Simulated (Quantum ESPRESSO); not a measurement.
# Infrared lines of GaP

GaP in the cubic space group F4̄3m, a = 5.387 Å. Zone-centre modes computed with LDA in Quantum ESPRESSO (a plane-wave cutoff of 1088 eV and 8 × 8 × 8 k-points), at the computed lattice constants. Each line is drawn with a width of 10 cm⁻¹, chosen for the plot; the lines are those of transverse modes, and the longitudinal ones of polar modes lie higher.

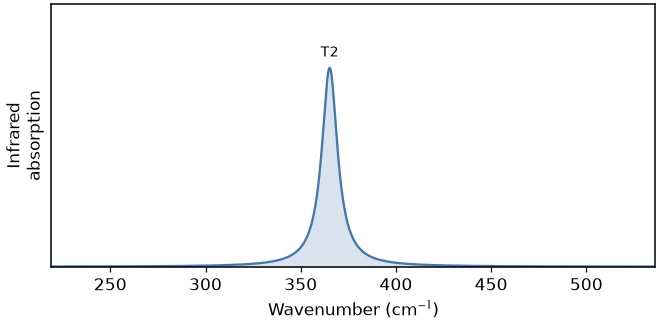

With two atoms in the primitive cell there are 3 optical modes. The two transverse ones lie at 365.2 cm⁻¹; the longitudinal one is lifted by its electric field.

Wall times in the study that this comes from, which may hold more runs than are used here (LDA, GaP, 2 atoms, k-mesh 8×8×8, cutoff 80 Ry), on shared hosts:

| program | run | hardware | wall time |
| --- | --- | --- | --- |
| Quantum ESPRESSO's pw.x | SCF | 4 MPI ranks of Intel Xeon Platinum 8581C at 2.10GHz (Emerald Rapids) | 5.3 s |
| Quantum ESPRESSO's ph.x | phonons by linear response | 4 MPI ranks of Intel Xeon Platinum 8581C at 2.10GHz (Emerald Rapids) | 1.9 min |
| Quantum ESPRESSO's dynmat.x | zone-centre modes, IR and Raman | 1 thread of Intel Xeon Platinum 8581C at 2.10GHz (Emerald Rapids) | 0.56 s |

Each time is that of one step. Some steps read the files of earlier runs, which need not all be listed here.

[This study's Quantum ESPRESSO runs used version 7.5.]
